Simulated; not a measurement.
# V_N (site 1) in Si3N4 (P6_3/m), charge +3, part 2 of 2

Wanted: the geometry of V_N (site 1) at charge +3 in Si3N4 (P6_3/m), and the states that it brings. We take a cell of 126 host atoms with 1 N taken out.

Plane-wave PAW DFT, PBEsol; relaxation and single points of a defect supercell at fixed charge in a uniform background.

So far: Starting point; Relaxing the atoms, PBEsol.

### 3. Levels and charges at this geometry

Level of this step: plane-wave PAW DFT, PBEsol; single point of a charged defect supercell on the structure relaxed with PBEsol; PAW set soft_1.

Defect states can disperse in a cell of this size, so the energy is taken again at a 2×2×2 shifted mesh, on the relaxed structure. This run also reports how far each state near the gap is spread.

The sampling is now a 2×2×2 shifted mesh.

Contents of qp3.point/input.yaml:

```yaml
crystal:
  checkpoint: "../qp3.relax_smeared.run"
  host: checkpoint
total_charge: 3
basis:
  ecutwfc: 420
  xc_grid: 2
hamiltonian:
  xc: pbesol
  pseudopotentials: { kind: paw, paw: { folder: soft_1 }, xc_functional: pbe }
kpoints:
  mp_grid: { grid: [2, 2, 2], shift: [0.5, 0.5, 0.5] }
scf:
  occupations: { method: fermi_dirac, width: 0.01 }
  max_iter: 60
output:
  forces: true
  eigenvalues: true
  charged_corrections:
    epsilon: [4.29, 4.29, 4.37]
    static_epsilon: [8.29, 8.29, 8.25]
    defect_position: [0.576408, 0.453208, 0.583333]
  eigenstates: { localisation: true }
  populations: true
  band_densities: [{ bands: [v1, v1] }, { bands: [c1, c1] }]
  write_density: true
  write_potential: true
  volumetric_format: npy
checkpoint:
  read: "../qp3.relax_smeared.run"
  write: "../qp3.point.run"
  compress: false
  write_wavefunctions: false
  write_every: 100000
```

The run is started by

```sh
$ dft run input.yaml --threads 4 --pin off --max-ram 15073MiB --backend cpu --events-out ev --progress --plain --runs-dir out
```

Numbers of over 12 decimals in the logs are rounded to 6 here.

Output:

```text
[...]
crystal.checkpoint: the structure is that of <dir>, a `relax` run, at its step 7: its result, under pbesol at a charge of 3 e; 125 atoms read, 0 with a starting moment; crystal.structure_sha256 for this input is
[...]
Crystal: 125 atoms, lattice volume = 1260.175 Å³
Basis set: ecut = 420 eV, 24581 PW (Γ), exchange–correlation on 180×180×120 points (8 copies of the dense FFT grid, shifted against one another)
Bands: 409, of which v1, the nominal top of the filled ones, is band 284 counted from 1 (283 counted from 0)
Symmetry: 1 space group operations
[...]
k-points: 4 of 8 (time reversal used)
[...]
Stability of the state it starts from, as read at its close in the unpolarized treatment: not read negative (Ritz values of 1 − χ₀K, real part plus size of imaginary part, from 1.1 to 1.3, by its mixing steps under no symmetry)
[...]
iter 1 solved again at ethr=1.55e-5 eV; its pass at ethr=3.10e-3 eV (dr2=8.81e-2 eV) is discarded
[...]
SCF iter  11: F=-60605.855410 eV  HF=-60605.855410 eV  |F-HF|=3.92e-8  |Δ(HF+E_count)|=   2.74e-8  Δρ=1.49e-6  dr2=4.53e-8  ethr=1.76e-11  ⟨swp⟩=13.8  Hψ=10358  notcnv=0
SCF 1 converged in 11 iterations: F = -60605.855410 eV  dr2 = 4.53e-8
[...]
SCF converged after 11 iterations
Free energy (F): -60605.855410 eV
[...]
Internal energy: -60605.844868 eV  (E = F + TS)
E sigma→0 (E₀):  -60605.850139 eV
Entropy (-TS):   -0.010542 eV (-0.084 meV/atom)
Fermi energy:    8.357564 eV
[...]
--- Forces (eV/Å), atoms counted from 1 ---
  atom   1  Si     0.07122588    -0.09933296    -0.01089566
  atom   2  Si     0.03139473    -0.11596399    -0.00343371
  [... 53 atoms left out ...]
  atom  56  Si    -0.04441750    -0.07497895     0.01767963
  [... 2 atoms left out ...]
  atom  59  Si    -0.03052008     0.08936750     0.02859011
  [... 2 atoms left out ...]
  atom  62  N     -0.00992251     0.04145273     0.00224955
  [... 3 atoms left out ...]
  atom  66  N     -0.01657987    -0.01295701    -0.00096108
  [... 7 atoms left out ...]
  atom  74  N     -0.01237731     0.03049953    -0.01672692
  [... 6 atoms left out ...]
  atom  81  N      0.01339097    -0.02699555    -0.00287150
  [... 18 atoms left out ...]
  atom 100  Si     0.00423326     0.04392421    -0.02465700
  [... 6 atoms left out ...]
  atom 107  N      0.00647228    -0.03095500     0.02325074
  [... 7 atoms left out ...]
  atom 115  N     -0.00482675     0.03290270     0.00156626
  [... 6 atoms left out ...]
  atom 122  N      0.00003325    -0.02780559     0.01044433
  [... 3 atoms left out ...]
  max |Σ_I F_I| component: 3.00e-5 eV/Å
[...]
F Makov-Payne    = n/a  (the rows are of the electrons' constant alone; dft place-levels tells what screens the charge)
[...]
--- Band table (eV) ---
[...]
[... further k-points left out ...]
--- Löwdin populations: 125 sites ---
  site symbol       q [e]
     0     Si      2.6121
     1     Si      2.6084
  [... 53 atoms left out ...]
    55     Si      2.8270
  [... 2 atoms left out ...]
    58     Si      2.8754
  [... 2 atoms left out ...]
    61      N      5.8846
  [... 3 atoms left out ...]
    65      N      5.8775
  [... 7 atoms left out ...]
    73      N      5.8714
  [... 6 atoms left out ...]
    80      N      5.8745
  [... 18 atoms left out ...]
    99     Si      2.8740
  [... 6 atoms left out ...]
   106      N      5.8782
  [... 7 atoms left out ...]
   114      N      5.8712
  [... 6 atoms left out ...]
   121      N      5.8745
  [... 3 atoms left out ...]
  spilling = 0.014091 (of n_electrons = 568.000000)
--- Band densities, each state counted as filled ---
  window                                       electrons  max residual (eV)  cut levels
  bands: [v1, v1]                               2.000000             7.2e-9           0
  bands: [c1, c1]                               2.000000             1.5e-5           0
```

The job ended after 3.3 min (4 threads of Arm Neoverse V2, shared host; peak memory 8.4 GiB; 13 min of CPU time).

The column dr2 measures how far the density is from self-consistency, as an energy; F and HF (Harris–Foulkes) agree once it is small.

Under PBEsol at a 2×2×2 shifted mesh the largest force component on this structure is 0.14 eV/Å, so it isn't at rest in these settings.

From eigenstates.tsv, first k-point; energies on the run's zero. The participation number counts the atoms that a state is spread over, of 125; bands count from 0.

```tsv
spin	band	energy (eV)	occupation	participation	largest share on	share
both	279	8.029	2.00	21.3	N19	0.08
both	280	8.059	2.00	60.4	N22	0.03
both	281	8.151	2.00	35.3	N103	0.07
both	282	8.239	2.00	28.8	N105	0.07
both	283	8.258	2.00	70.2	N104	0.03
both	284	8.346	1.53	49.6	N64	0.05
both	285	10.832	0.00	7.2	Si100	0.24
both	286	11.237	0.00	7.8	Si56	0.28
both	287	12.751	0.00	17.6	Si56	0.15
both	288	13.409	0.00	109.5	Si14	0.02
both	289	13.452	0.00	106.3	Si55	0.02
```

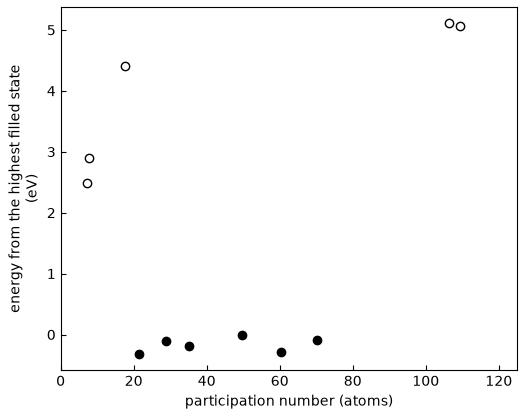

States next to the filling edge at the first k-point: energy against spread. Filled marks are occupied, open marks empty.

Valence electrons by atom (Löwdin), nearest atoms first, with the excess over far atoms of the same element, which can also hold differences between inequivalent host sites (the log counts sites from 0):

```tsv
atom	distance from the centre (Å)	electrons	excess
Si59	1.67	2.875	0.265
Si100	1.67	2.874	0.263
Si56	1.68	2.827	0.216
N62	2.67	5.885	-0.007
N122	2.70	5.874	-0.017
N81	2.70	5.875	-0.017
N115	2.71	5.871	-0.021
N74	2.71	5.871	-0.020
```

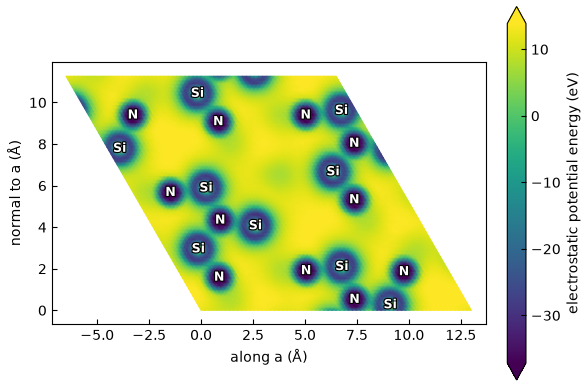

Electrostatic potential energy in the ab plane at fractional z = 0.583, through the centre, with atoms of Si and N within 0.45 Å of it. With pseudopotentials it is smooth inside the atoms' cores, unlike the true potential.

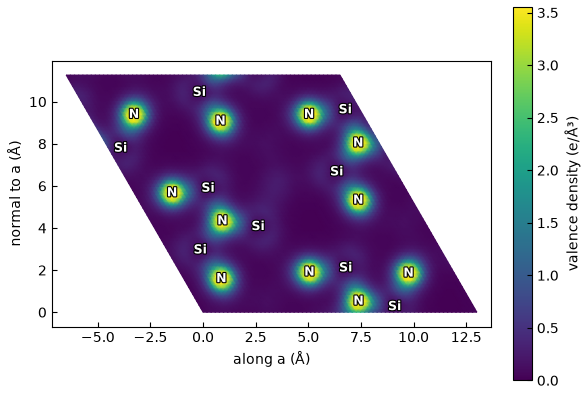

Valence density in the ab plane at fractional z = 0.583, through the centre, with atoms of Si and N within 0.45 Å of it. It is the smooth field of the valence electrons, not physical close to the nuclei.

From the caveats of place-levels on the PBEsol run of this state at a 2×2×2 shifted mesh, each cut to its opening words:

- charge +3: it parts from the run at its places by a charge that spreads by about 2.8 Å along one vector (1.5 Å or more is wide), by its potential at epsilon [4.29, 4.29, [...]
- charge +3: a band-filling correction moves a carrier to the host's band edge, which changes its energy by -1.526 eV
- charge +3: its alignment with the host at atomic sites is doubtful: the mean over the far sites moves by +0.1582 eV from their farther parts to their nearer, more than [...]
- charge +3: its displacements don't fall off away from the defect: farther atoms stand 0.014 Å off the host's places

### 4. Results

```yaml
charge: +3
total_moment: none, the run has no spin polarisation
energy_gained_in_the_first_finished_relaxation_of_this_state_as_set_up: 5.37 eV, from the randomly displaced start
largest_displacement_from_the_ideal_sites: 0.09 Å
atoms_nearest_to_the_centre: Si 1.67, Si 1.67, Si 1.68, N 2.67, N 2.70, N 2.70, N 2.71, N 2.71 Å
states_at_the_filling_edge: filled in part
```

In words: At charge +3 the cell relaxes by 5.37 eV from its start (a figure that depends in part on that start) in its first finished relaxation; after the last one (PBEsol) atoms stand up to 0.09 Å from the ideal sites. place-levels (PBEsol) holds charge +3 at 0 μB (lowest) and 2 μB (0.05 eV over the lowest), and puts (+3/+2) at 0.00 eV (with band filling) above the valence top, with a gap of 4.36 eV. The energy fell by 5.366 eV from the randomly displaced start; against the sites as typed, N74 ends farthest off, by 0.09 Å, once the mean shift is taken out. Against a neutral run at the same places, place-levels reads the difference in charge as wide (2.82 Å where it is widest against the cell, wide from 1.49 Å); the carrier so read can be that of either run. Under PBEsol at a 2×2×2 shifted mesh, some levels at the filling edge are filled in part, under a smearing of 0.01 eV. Under PBEsol at a 2×2×2 shifted mesh, the place-levels run that reads this state adds a band-filling term of -1.53 eV, which it does where it finds carriers beyond a band edge of the host. Fixed occupations did not converge here, and a width of 0.01 eV did. Keep in mind: the images are only 8.6 Å apart; PBEsol makes the gap too small and tends to spread out bound carriers; force components of up to 0.14 eV/Å remain in a run at the final settings.

[Logs are printed without paths, hosts, clocks, repeated set-up lines and the standing remarks that a program may print on its own settings, such as how far it seeks lower states.]

[Hosts, paths, dates, database ids (printed as entryN), source tags and the programs' standing remarks are cut or masked in the printed files.]

[A defect's name tells the site on which it was built; relaxed atoms can leave that site.]

[For some hosts the program warned that the k-mesh of the response run may be too coarse for force constants and the static dielectric constant; such warnings are not shown here.]
